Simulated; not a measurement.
# Sc6Tl: a trial structure relaxed, part 2 of 4

Where does this trial cell of Sc6Tl go when cell and atoms are let free?

DFT PBE, scalar-relativistic, plane waves, PAW. The steps go on from the part before.

## Step 3: A loose first relaxation

File input.yaml:

```yaml
crystal:
  lattice:
    - [5.13167999, 0.0, 0.0]
    - [0.0, 5.13167999, 0.0]
    - [0.0, 0.0, 5.13167999]
  atoms:
    - { symbol: Sc, position: [0.19872934, 0.5, 0.5] }
    - { symbol: Sc, position: [0.5, 0.80127066, 0.5] }
    - { symbol: Sc, position: [0.5, 0.19872934, 0.5] }
    - { symbol: Sc, position: [0.80127066, 0.5, 0.5] }
    - { symbol: Sc, position: [0.5, 0.5, 0.19872934] }
    - { symbol: Sc, position: [0.5, 0.5, 0.80127066] }
    - { symbol: Tl, position: [0.0, 0.0, 0.0] }
basis:
  ecutwfc: 420
kpoints:
  mp_grid: { grid: [4, 4, 4] }
hamiltonian:
  xc: pbe
scf:
  occupations: { method: gaussian, width: 0.1 }
  lower_state_search: "off"
output:
  forces: true
  stress: true
  eigenvalues: true
relax:
  adjacent_minimum: "off"
  f_tol: 0.04
  max_steps: 70
  cell: { stress_tol: 0.4 }
```

The run is started by

```
> dft run input.yaml --threads 1 --pin off --max-ram 2048MiB --backend cpu --events-out ev --progress --plain --runs-dir out
```

The log of the run:

```text
Warning: RAYON_NUM_THREADS=1 ignored (pool sized by the plan → 1); use --threads N
Engine: dft, x86_64-unknown-linux-gnu
Pseudopotentials: kind: paw
Pseudopotential: Sc, paw, valence charge 11, recommended cutoff 420 eV (normal), Sc.paw
Pseudopotential: Tl, paw, valence charge 13, recommended cutoff 420 eV (normal), Tl.paw
Functional definition: PBE
  parameter kappa = 0.804
  parameter beta = 0.06672455060314922
  exchange = pbe_x(kappa = kappa, mu = beta*pi^2/3)
  correlation = pbe_c(beta = beta)
Crystal: 7 atoms, lattice volume = 135.138 Å³
Basis set: ecut = 420 eV, 2601 PW (Γ), exchange–correlation on 72×72×72 points (8 copies of the dense FFT grid, shifted against one another)
Bands: 48, of which v1, the nominal top of the filled ones, is band 40 counted from 1 (39 counted from 0)
Symmetry: 48 space group operations
Space group: Pm-3m (ITA 221), of the structure as read, at distance tolerance 5.1e-5 Å
k-points: 10 of 64
Non-local potential: Sc, projectors of the file, l = 0: 3, l = 1: 2, l = 2: 3, l = 3: 1
Non-local potential: Tl, projectors of the file, l = 0: 2, l = 1: 2, l = 2: 2, l = 3: 1
PAW form: soft (Blöchl's): semilocal exchange-correlation on the pseudo side does not see the compensation charge
PAW one-centre angular grid: Sc, 590 points (default); XC on 64 Gauss nodes
PAW one-centre angular grid: Tl, 590 points (default); XC on 64 Gauss nodes
Initial density: superposition of atomic densities (neutral atoms: chi_scale 0, normalization atom), corrected by the library's trained network
Initial wavefunctions: pseudopotential atomic-orbital guess
Functional: x = pbe(κ = 0.804, μ = 0.2195149727645171), c = pbe(β = 0.06672455060314922)
SCF iter   1: F=—  HF=-24234.361184 eV  |F-HF|=—  |Δ(HF+E_count)|=         —  Δρ=4.15e-2  dr2=4.46e0  ethr=1.77e-3  ⟨swp⟩=5.0  Hψ=1602  notcnv=0
preconditioner: auto → Kerker (q_TF=auto, 2.495 Å⁻¹)  [metal: Δε(μ)=0.049 eV  Ē_g=5.737 eV  σ=0.100 eV  W_gap=0.26  n_scr=32 (ndim 8)  ℏωp=17.8 eV  f_vac=0.000  D(μ)=10.78/eV (n_scr^D=122)]
SCF iter   2: F=—  HF=-24233.789432 eV  |F-HF|=—  |Δ(HF+E_count)|=   5.72e-1  Δρ=2.27e-2  dr2=1.58e0  ethr=1.77e-3  ⟨swp⟩=2.1  Hψ=633  notcnv=0  defer=13
SCF iter   3: F=—  HF=-24233.483025 eV  |F-HF|=—  |Δ(HF+E_count)|=   3.06e-1  Δρ=4.59e-3  dr2=7.81e-2  ethr=1.77e-3  ⟨swp⟩=2.1  Hψ=627  notcnv=0  defer=13
SCF iter   4: F=—  HF=-24233.473468 eV  |F-HF|=—  |Δ(HF+E_count)|=   9.56e-3  Δρ=1.54e-3  dr2=2.89e-3  ethr=9.89e-5  ⟨swp⟩=2.2  Hψ=688  notcnv=0  defer=12
SCF iter   5: F=—  HF=-24233.473571 eV  |F-HF|=—  |Δ(HF+E_count)|=   1.03e-4  Δρ=3.80e-4  dr2=3.48e-4  ethr=3.66e-6  ⟨swp⟩=2.9  Hψ=901  notcnv=0  defer=12
SCF iter   6: F=—  HF=-24233.473582 eV  |F-HF|=—  |Δ(HF+E_count)|=   1.10e-5  Δρ=1.21e-4  dr2=4.03e-5  ethr=4.41e-7  ⟨swp⟩=2.0  Hψ=534  notcnv=0  defer=12
SCF iter   7: F=—  HF=-24233.472303 eV  |F-HF|=—  |Δ(HF+E_count)|=   1.28e-3  Δρ=3.94e-5  dr2=1.77e-6  ethr=5.11e-8  ⟨swp⟩=2.1  Hψ=807  notcnv=0  defer=12
SCF iter   8: F=-24233.472304 eV  HF=-24233.472304 eV  |F-HF|=1.52e-8  |Δ(HF+E_count)|=   1.04e-6  Δρ=8.35e-6  dr2=9.00e-8  ethr=1.27e-10  ⟨swp⟩=9.3  Hψ=2099  notcnv=0
SCF 1 converged in 8 iterations: F = -24233.472304 eV  dr2 = 9.00e-8
relax step   1: F+E_penalty+E_count = -24233.47230423 eV  Δ(F+E_penalty+E_count) = +0.000e0 eV  max|allowed force component| = 5.014e0 eV/Å  Δτ_max = 0.0000 Å  P = +38.214 GPa  Ω = 135.138 Å³  (8 SCF iters, dr2 threshold 1.00e-7 eV, accepted)
Crystal: 7 atoms, lattice volume = 155.880 Å³
Basis set: ecut = 420 eV, 2969 PW (Γ), exchange–correlation on 72×72×72 points (8 copies of the dense FFT grid, shifted against one another)
Initial density: handed on by an earlier stage of this run
Initial wavefunctions: those handed on with the density
SCF iter   1: F=—  HF=-24239.381152 eV  |F-HF|=—  |Δ(HF+E_count)|=         —  Δρ=3.45e-2  dr2=8.76e0  ethr=3.10e-3  ⟨swp⟩=7.5  Hψ=1772  notcnv=0
preconditioner: auto → Kerker (q_TF=auto, 2.436 Å⁻¹)  [metal: Δε(μ)=0.089 eV  Ē_g=6.458 eV  σ=0.100 eV  W_gap=0.40  n_scr=32 (ndim 8)  ℏωp=16.6 eV  f_vac=0.000  D(μ)=12.94/eV (n_scr^D=170)]
SCF iter   2: F=—  HF=-24238.376043 eV  |F-HF|=—  |Δ(HF+E_count)|=    1.01e0  Δρ=1.89e-2  dr2=3.06e0  ethr=3.10e-3  ⟨swp⟩=2.0  Hψ=692  notcnv=0  defer=11
SCF iter   3: F=—  HF=-24237.846382 eV  |F-HF|=—  |Δ(HF+E_count)|=   5.30e-1  Δρ=4.10e-3  dr2=5.55e-2  ethr=3.10e-3  ⟨swp⟩=2.2  Hψ=637  notcnv=0  defer=11
SCF iter   4: F=—  HF=-24237.839644 eV  |F-HF|=—  |Δ(HF+E_count)|=   6.74e-3  Δρ=1.45e-3  dr2=1.02e-2  ethr=7.03e-5  ⟨swp⟩=2.0  Hψ=615  notcnv=0  defer=11
SCF iter   5: F=—  HF=-24237.838125 eV  |F-HF|=—  |Δ(HF+E_count)|=   1.52e-3  Δρ=4.33e-4  dr2=4.19e-4  ethr=1.30e-5  ⟨swp⟩=2.0  Hψ=560  notcnv=0  defer=11
SCF iter   6: F=—  HF=-24237.837343 eV  |F-HF|=—  |Δ(HF+E_count)|=   7.82e-4  Δρ=1.50e-4  dr2=3.66e-5  ethr=5.30e-7  ⟨swp⟩=2.1  Hψ=714  notcnv=0  defer=11
SCF iter   7: F=—  HF=-24237.837363 eV  |F-HF|=—  |Δ(HF+E_count)|=   2.03e-5  Δρ=3.66e-5  dr2=3.33e-6  ethr=4.63e-8  ⟨swp⟩=2.0  Hψ=688  notcnv=0  defer=11
SCF iter   8: F=-24237.837364 eV  HF=-24237.837364 eV  |F-HF|=1.83e-9  |Δ(HF+E_count)|=   1.00e-6  Δρ=9.30e-6  dr2=2.14e-7  ethr=8.86e-10  ⟨swp⟩=10.5  Hψ=2016  notcnv=0
SCF 2 converged in 8 iterations: F = -24237.837364 eV  dr2 = 2.14e-7
relax step   2: F+E_penalty+E_count = -24237.83736419 eV  Δ(F+E_penalty+E_count) = -4.365e0 eV  max|allowed force component| = 3.796e0 eV/Å  Δτ_max = 0.0120 Å  P = +25.472 GPa  Ω = 155.880 Å³  energy of the carried Pulay correction = -5.522e-3 eV  (8 SCF iters, dr2 threshold 7.00e-7 eV, accepted)
Crystal: 7 atoms, lattice volume = 178.859 Å³
Basis set: ecut = 420 eV, 3431 PW (Γ), exchange–correlation on 72×72×72 points (8 copies of the dense FFT grid, shifted against one another)
SCF iter   1: F=—  HF=-24243.398744 eV  |F-HF|=—  |Δ(HF+E_count)|=         —  Δρ=3.12e-2  dr2=8.36e0  ethr=3.10e-3  ⟨swp⟩=9.3  Hψ=1787  notcnv=0
preconditioner: auto → Kerker (q_TF=auto, 2.381 Å⁻¹)  [metal: Δε(μ)=0.007 eV  Ē_g=5.945 eV  σ=0.100 eV  W_gap=0.04  n_scr=32 (ndim 8)  ℏωp=15.5 eV  f_vac=0.000  D(μ)=13.39/eV (n_scr^D=146)]
SCF iter   2: F=—  HF=-24242.457156 eV  |F-HF|=—  |Δ(HF+E_count)|=   9.42e-1  Δρ=1.81e-2  dr2=3.12e0  ethr=3.10e-3  ⟨swp⟩=2.0  Hψ=697  notcnv=0  defer=15
SCF iter   3: F=—  HF=-24241.844212 eV  |F-HF|=—  |Δ(HF+E_count)|=   6.13e-1  Δρ=3.54e-3  dr2=9.63e-2  ethr=3.10e-3  ⟨swp⟩=2.2  Hψ=632  notcnv=0  defer=15
SCF iter   4: F=—  HF=-24241.829670 eV  |F-HF|=—  |Δ(HF+E_count)|=   1.45e-2  Δρ=1.47e-3  dr2=7.50e-3  ethr=1.22e-4  ⟨swp⟩=2.2  Hψ=672  notcnv=0  defer=12
SCF iter   5: F=—  HF=-24241.828830 eV  |F-HF|=—  |Δ(HF+E_count)|=   8.39e-4  Δρ=3.40e-4  dr2=4.77e-4  ethr=9.49e-6  ⟨swp⟩=2.0  Hψ=629  notcnv=0  defer=12
SCF iter   6: F=—  HF=-24241.828028 eV  |F-HF|=—  |Δ(HF+E_count)|=   8.02e-4  Δρ=1.20e-4  dr2=3.89e-5  ethr=6.04e-7  ⟨swp⟩=2.0  Hψ=568  notcnv=0  defer=12
SCF iter   7: F=—  HF=-24241.828043 eV  |F-HF|=—  |Δ(HF+E_count)|=   1.52e-5  Δρ=3.50e-5  dr2=2.49e-6  ethr=4.93e-8  ⟨swp⟩=3.0  Hψ=869  notcnv=0  defer=12
SCF iter   8: F=-24241.828044 eV  HF=-24241.828044 eV  |F-HF|=2.84e-8  |Δ(HF+E_count)|=   7.38e-7  Δρ=1.00e-5  dr2=3.09e-7  ethr=8.86e-10  ⟨swp⟩=9.3  Hψ=1939  notcnv=0
SCF 3 converged in 8 iterations: F = -24241.828044 eV  dr2 = 3.09e-7
relax step   3: F+E_penalty+E_count = -24241.82804409 eV  Δ(F+E_penalty+E_count) = -3.991e0 eV  max|allowed force component| = 4.550e-1 eV/Å  Δτ_max = 0.0744 Å  P = +16.770 GPa  Ω = 178.859 Å³  energy of the carried Pulay correction = -1.037e-2 eV  (8 SCF iters, dr2 threshold 7.00e-7 eV, accepted)
[... from here on, the SCF cycles and remarks between the steps are left out ...]
relax step   4: F+E_penalty+E_count = -24243.85277681 eV  Δ(F+E_penalty+E_count) = -2.025e0 eV  max|allowed force component| = 1.145e-1 eV/Å  Δτ_max = 0.0085 Å  P = +9.640 GPa  Ω = 203.565 Å³  energy of the carried Pulay correction = -1.454e-2 eV  (8 SCF iters, dr2 threshold 7.00e-7 eV, accepted)
relax step   5: F+E_penalty+E_count = -24244.95285013 eV  Δ(F+E_penalty+E_count) = -1.100e0 eV  max|allowed force component| = 3.520e-1 eV/Å  Δτ_max = 0.0038 Å  P = +3.643 GPa  Ω = 230.654 Å³  energy of the carried Pulay correction = -1.823e-2 eV  (8 SCF iters, dr2 threshold 7.00e-7 eV, accepted)
relax step   6: F+E_penalty+E_count = -24245.20250644 eV  Δ(F+E_penalty+E_count) = -2.497e-1 eV  max|allowed force component| = 4.741e-1 eV/Å  Δτ_max = 0.0129 Å  P = -0.457 GPa  Ω = 251.961 Å³  energy of the carried Pulay correction = -2.067e-2 eV  (7 SCF iters, dr2 threshold 7.00e-7 eV, accepted)
relax step   7: F+E_penalty+E_count = -24245.23456216 eV  Δ(F+E_penalty+E_count) = -3.206e-2 eV  max|allowed force component| = 1.875e-1 eV/Å  Δτ_max = 0.0129 Å  P = -0.101 GPa  Ω = 251.759 Å³  energy of the carried Pulay correction = -2.065e-2 eV  (6 SCF iters, dr2 threshold 7.00e-7 eV, accepted)
relax step   8: F+E_penalty+E_count = -24245.24060114 eV  Δ(F+E_penalty+E_count) = -6.039e-3 eV  max|allowed force component| = 1.921e-2 eV/Å  Δτ_max = 0.0100 Å  P = +0.043 GPa  Ω = 252.339 Å³  energy of the carried Pulay correction = -2.071e-2 eV  (6 SCF iters, dr2 threshold 7.00e-7 eV, accepted)
relax step   9: F+E_penalty+E_count = -24245.94955172 eV  Δ(F+E_penalty+E_count) = -7.090e-1 eV  max|allowed force component| = 4.826e-2 eV/Å  Δτ_max = 0.0000 Å  P = +4.290 GPa  Ω = 252.339 Å³  stress off target by 4.29e0 GPa  SCF on the basis re-selected at this cell (its energy is not comparable with the rows above)  (8 SCF iters)
relax step  10: F+E_penalty+E_count = -24246.50924097 eV  Δ(F+E_penalty+E_count) = -5.597e-1 eV  max|allowed force component| = 6.174e-2 eV/Å  Δτ_max = 0.0224 Å  P = +2.852 GPa  Ω = 277.894 Å³  energy of the carried Pulay correction = -3.232e-3 eV  (8 SCF iters, dr2 threshold 7.00e-7 eV, accepted)
relax step  11: F+E_penalty+E_count = -24246.97709213 eV  Δ(F+E_penalty+E_count) = -4.679e-1 eV  max|allowed force component| = 5.163e-2 eV/Å  Δτ_max = 0.0340 Å  P = +1.563 GPa  Ω = 311.095 Å³  energy of the carried Pulay correction = -6.758e-3 eV  (8 SCF iters, dr2 threshold 7.00e-7 eV, accepted)
relax step  12: F+E_penalty+E_count = -24247.20157478 eV  Δ(F+E_penalty+E_count) = -2.245e-1 eV  max|allowed force component| = 1.658e-2 eV/Å  Δτ_max = 0.0354 Å  P = +0.514 GPa  Ω = 346.841 Å³  energy of the carried Pulay correction = -9.914e-3 eV  (8 SCF iters, dr2 threshold 7.00e-7 eV, accepted)
relax step  13: F+E_penalty+E_count = -24247.23242824 eV  Δ(F+E_penalty+E_count) = -3.085e-2 eV  max|allowed force component| = 3.133e-4 eV/Å  Δτ_max = 0.0148 Å  P = +0.073 GPa  Ω = 365.199 Å³  energy of the carried Pulay correction = -1.133e-2 eV  (7 SCF iters, dr2 threshold 6.60e-7 eV, accepted)
Basis set: ecut = 420 eV, 7123 PW (Γ), exchange–correlation on 96×96×96 points (8 copies of the dense FFT grid, shifted against one another)
iter 1 solved again at ethr=1.34e-5 eV; its pass at ethr=3.10e-3 eV (dr2=1.06e-2 eV) is discarded
SCF iter   1: F=—  HF=-24247.262205 eV  |F-HF|=—  |Δ(HF+E_count)|=         —  Δρ=3.28e-4  dr2=8.56e-5  ethr=1.34e-5  ⟨swp⟩=3.1  Hψ=2877  notcnv=0
eigensolver tolerance schedule: the retry pair's looser diagonalisation over-reported the residual by 123.03 of it (diagonalisation noise at 1.15 of the residual, at the tolerance the schedule requests for it); recorded, not acted on — ethr = c·dr2/N_el stays at c = 1.0e-1
preconditioner: auto → LDOS  [metal: Δε(μ)=0.008 eV  Ē_g=1.782 eV  σ=0.100 eV  W_gap=0.04  n_scr=56 (ndim 8)  ℏωp=8.9 eV  f_vac=0.081  D(μ)=31.01/eV (n_scr^D=364)  β→1.0]
SCF iter   2: F=—  HF=-24247.262651 eV  |F-HF|=—  |Δ(HF+E_count)|=   4.46e-4  Δρ=1.44e-4  dr2=7.78e-5  ethr=1.08e-7  ⟨swp⟩=2.6  Hψ=925  notcnv=0
SCF iter   3: F=—  HF=-24247.262623 eV  |F-HF|=—  |Δ(HF+E_count)|=   2.75e-5  Δρ=2.63e-5  dr2=2.53e-6  ethr=9.85e-8  ⟨swp⟩=2.0  Hψ=643  notcnv=0
SCF iter   4: F=—  HF=-24247.262859 eV  |F-HF|=—  |Δ(HF+E_count)|=   2.36e-4  Δρ=1.00e-5  dr2=2.96e-7  ethr=3.21e-9  ⟨swp⟩=2.0  Hψ=650  notcnv=0
SCF iter   5: F=—  HF=-24247.262859 eV  |F-HF|=—  |Δ(HF+E_count)|=   1.65e-7  Δρ=5.38e-6  dr2=1.36e-7  ethr=3.75e-10  ⟨swp⟩=2.4  Hψ=745  notcnv=0
SCF iter   6: F=—  HF=-24247.262859 eV  |F-HF|=—  |Δ(HF+E_count)|=   3.18e-8  Δρ=2.18e-6  dr2=1.05e-8  ethr=1.73e-10  ⟨swp⟩=2.2  Hψ=623  notcnv=0
SCF iter   7: F=—  HF=-24247.262859 eV  |F-HF|=—  |Δ(HF+E_count)|=   9.24e-9  Δρ=1.02e-6  dr2=5.27e-9  ethr=5.67e-12  ⟨swp⟩=6.3  Hψ=1675  notcnv=0
SCF iter   8: F=-24247.262859 eV  HF=-24247.262859 eV  |F-HF|=6.55e-10  |Δ(HF+E_count)|=   1.08e-9  Δρ=5.09e-7  dr2=6.33e-10  ethr=5.67e-12  ⟨swp⟩=4.7  Hψ=1390  notcnv=0
SCF 14 converged in 8 iterations: F = -24247.262859 eV  dr2 = 6.33e-10
relax step  14: F+E_penalty+E_count = -24247.26285906 eV  Δ(F+E_penalty+E_count) = -3.043e-2 eV  max|allowed force component| = 8.048e-4 eV/Å  Δτ_max = 0.0000 Å  P = +0.269 GPa  Ω = 365.199 Å³  stress off target by 2.69e-1 GPa  SCF on the basis re-selected at this cell (its energy is not comparable with the rows above)  (8 SCF iters)
basis re-selected at this cell: Δ(F+E_penalty+E_count) = -3.043e-2 eV, ΔP = +0.196 GPa vs the last step (what re-selecting the basis moved, of the pressure what is left beyond the Pulay correction that the steps carried, after the strain that the cell walked since its last selection, with what the two solves' SCF thresholds leave and, on support functions, any second-order correction that the steps lacked; it is no measure of the basis error at this ecutwfc). The dense FFT grid was sized anew with the basis: this SCF ran on 48×48×48 points, the steps before it on 45×45×45, so part of this shift can come from that change (see relax.cell in the input reference). This SCF's stress stands 2.69e-1 GPa from its target on what of the cell is left free (relax.cell.stress_tol is 4.00e-1 GPa) and its largest allowed force component is 8.05e-4 eV/Å (relax.f_tol is 4.00e-2 eV/Å): within both
SCF converged after 8 iterations
Free energy (F): -24247.262859 eV
Harris-Foulkes:  -24247.262859 eV  (|F-HF|=6.55e-10)
Internal energy: -24247.107825 eV  (E = F + TS)
E sigma→0 (E₀):  -24247.185342 eV
Entropy (-TS):   -0.155034 eV (-22.148 meV/atom)
Fermi energy:    3.019303 eV
--- Per-component energies (eV) ---
  E_band       = -1522.340150
  E_kinetic    = 1891.003601
  E_local      = -10194.966761  (includes V_loc(G=0)·N_el)
  E_nonlocal   = 834.155161
  E_hartree    = 3912.060318
  E_xc         = -845.104711
  E_vxc        = -901.139066  (∫ρ·V_xc dr)
  E_paw        = -15901.165108  (= ΣΔE_a)
  E_vpaw       = -975.512774  (= ΣTr[D̂ρ^β])
  E_aug_tail   = 0.000097  (compensation charges beyond the density's cutoff)
  E_ewald      = -3943.090422
  E_smearing   = -0.155034  (= −TS)
  E_closure    = 0.000000  (closes the sum)
  Σ components = -24247.262859   (vs F -24247.262859, Δ=0.00e0)
--- Forces (eV/Å), atoms counted from 1 ---
  atom   1  Sc     0.00080478    -0.00000000     0.00000000
  atom   2  Sc     0.00000000    -0.00080478    -0.00000000
  atom   3  Sc    -0.00000000     0.00080478     0.00000000
  atom   4  Sc    -0.00080478     0.00000000    -0.00000000
  atom   5  Sc     0.00000000     0.00000000     0.00080478
  atom   6  Sc    -0.00000000    -0.00000000    -0.00080478
  atom   7  Tl    -0.00000000    -0.00000000     0.00000000
  max |Σ_I F_I| component: 2.60e-18 eV/Å
--- Stress (GPa, compression-positive) ---
        0.269451       0.000000       0.000000
        0.000000       0.269451      -0.000000
        0.000000      -0.000000       0.269451
  P = ⅓ Tr σ = 0.2695 GPa (2.695 kbar)
--- Band table (eV; the first three rows and the last of 10) ---
  k-point 0: bands = ["-46.6752", "-46.5827", "-46.5827", "-46.5812", "-46.5812", "-46.5812", "-25.5975", "-25.4344", "-25.4344", "-25.4344", "-25.4217", "-25.4217", "-25.4217", "-25.2960", "-25.2960", "-25.2960", "-25.1811", "-25.1811", "-25.1566", "-25.1566", "-25.1566", "-24.9834", "-24.9834", "-24.9834", "-8.8491", "-8.8491", "-8.8485", "-8.8485", "-8.8485", "-2.8381", "-0.4593", "1.9752", "2.3064", "2.3064", "2.3064", "2.3636", "2.3636", "3.0179", "3.0179", "3.0179", "3.0795", "3.0795", "3.0795", "3.1657", "3.6390", "3.6390", "3.9731", "3.9731"]
  k-point 1: bands = ["-46.6715", "-46.6024", "-46.5827", "-46.5812", "-46.5812", "-46.5653", "-25.5770", "-25.4488", "-25.4437", "-25.4437", "-25.4344", "-25.4146", "-25.4146", "-25.2960", "-25.2884", "-25.2884", "-25.1811", "-25.1788", "-25.1633", "-25.1633", "-25.1566", "-24.9821", "-24.9821", "-24.9792", "-8.8490", "-8.8490", "-8.8486", "-8.8486", "-8.8485", "-2.8231", "-0.3683", "1.5848", "1.9980", "2.3523", "2.3523", "2.4516", "2.8274", "2.9888", "2.9888", "3.0382", "3.1329", "3.1329", "3.1590", "3.1886", "3.6566", "3.6855", "3.8501", "3.8501"]
  k-point 2: bands = ["-46.6668", "-46.6133", "-46.5827", "-46.5812", "-46.5812", "-46.5590", "-25.5408", "-25.4913", "-25.4495", "-25.4495", "-25.4344", "-25.4109", "-25.4109", "-25.2960", "-25.2800", "-25.2800", "-25.1811", "-25.1768", "-25.1708", "-25.1708", "-25.1566", "-24.9808", "-24.9808", "-24.9751", "-8.8490", "-8.8489", "-8.8486", "-8.8486", "-8.8485", "-2.8079", "-0.2563", "1.2267", "2.0122", "2.4083", "2.4083", "2.5600", "2.9012", "2.9012", "2.9810", "3.0073", "3.1314", "3.2019", "3.3573", "3.3573", "3.5680", "3.5680", "3.7084", "3.7692"]
  k-point 9: bands = ["-46.6436", "-46.6133", "-46.6133", "-46.6133", "-46.5504", "-46.5504", "-25.4759", "-25.4759", "-25.4759", "-25.4631", "-25.4631", "-25.4631", "-25.3435", "-25.2665", "-25.2665", "-25.2665", "-25.1864", "-25.1864", "-25.1864", "-25.1630", "-25.1630", "-25.1630", "-24.9141", "-24.9141", "-8.8488", "-8.8488", "-8.8486", "-8.8486", "-8.8486", "-2.7788", "0.7355", "1.2953", "1.2953", "1.2953", "2.5893", "2.5893", "2.5893", "2.7105", "2.7929", "2.9211", "2.9211", "2.9211", "3.6988", "3.6988", "3.7580", "3.7580", "3.7580", "4.0423"]
--- Relaxed structure (12 steps of the walk, 12 accepted, 2 SCFs on fresh bases) ---
  F+E_penalty+E_count = -24247.26285906 eV   max|allowed force component| = 8.048e-4 eV/Å   (the final SCF, on the basis selected at the relaxed cell)
  cell:  # Å, volume = 365.1990 Å³
    - [7.1478677386509695, -1.1796320909371814e-33, 2.3111159332646823e-33]
    - [-2.206794727943709e-33, 7.1478677386509695, -6.419766481290786e-34]
    - [1.5407439555097887e-33, -6.419766481290786e-34, 7.1478677386509695]
  atoms:
    - { symbol: Sc, position: [0.20723768940225817, 0.5, 0.5] }
    - { symbol: Sc, position: [0.5, 0.7927623105977417, 0.5] }
    - { symbol: Sc, position: [0.5, 0.20723768940225817, 0.5] }
    - { symbol: Sc, position: [0.7927623105977417, 0.5, 0.5] }
    - { symbol: Sc, position: [0.5, 0.5, 0.20723768940225817] }
    - { symbol: Sc, position: [0.5, 0.5, 0.7927623105977417] }
    - { symbol: Tl, position: [7.726674770310799e-19, 6.51938183744967e-19, 6.640111130735761e-19] }
```

It took 87 s on 1 thread of Intel Xeon Platinum 8488C (Sapphire Rapids), shared host; peak memory 0.7 GiB.

Step by step:

```
step  E - E(step 1) (eV/cell)  largest force component (eV/Å)  pressure (GPa)  volume (Å³)
   1                   0.0000                          5.0144           38.21       135.14
   2                  -4.3651                          3.7956           25.47       155.88
   3                  -8.3557                          0.4550           16.77       178.86
   4                 -10.3805                          0.1145            9.64       203.56
   5                 -11.4805                          0.3520            3.64       230.65
   6                 -11.7302                          0.4741           -0.46       251.96
   7                 -11.7623                          0.1875           -0.10       251.76
   8                 -11.7683                          0.0192            0.04       252.34
   9                 -12.4772                          0.0483            4.29       252.34
  10                 -13.0369                          0.0617            2.85       277.89
  11                 -13.5048                          0.0516            1.56       311.10
  12                 -13.7293                          0.0166            0.51       346.84
  13                 -13.7601                          0.0003            0.07       365.20
  14                 -13.7906                          0.0008            0.27       365.20
```

Step 1 is the start. Steps 9, 14 each repeat the geometry before them on a plane-wave basis chosen anew, so the energy can jump there without any move.

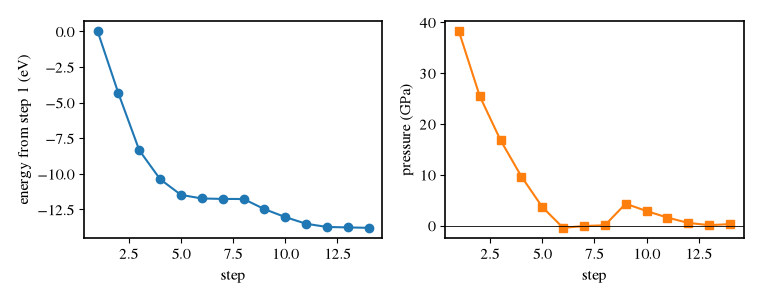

Energy and pressure along the relaxation.

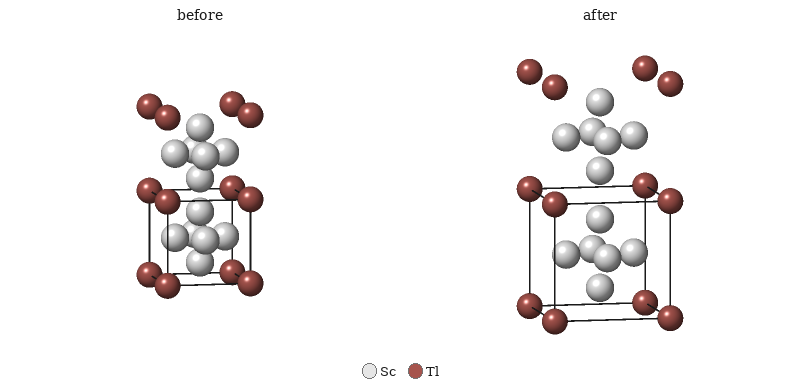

Before and after, at one scale.

|  | before | after | change |
| --- | --- | --- | --- |
| a (Å) | 5.132 | 7.148 | +39.3 % |
| b (Å) | 5.132 | 7.148 | +39.3 % |
| c (Å) | 5.132 | 7.148 | +39.3 % |
| volume (Å³/atom) | 19.31 | 52.17 | +170.2 % |
| shortest distance (Å) | 2.040 | 2.959 | +45.1 % |
| space group (0.01 Å) | Pm-3m | Pm-3m | same |

The run keeps the 48 symmetry operations of the start, so it could not have lowered the symmetry.

[end of part 2 of 4]
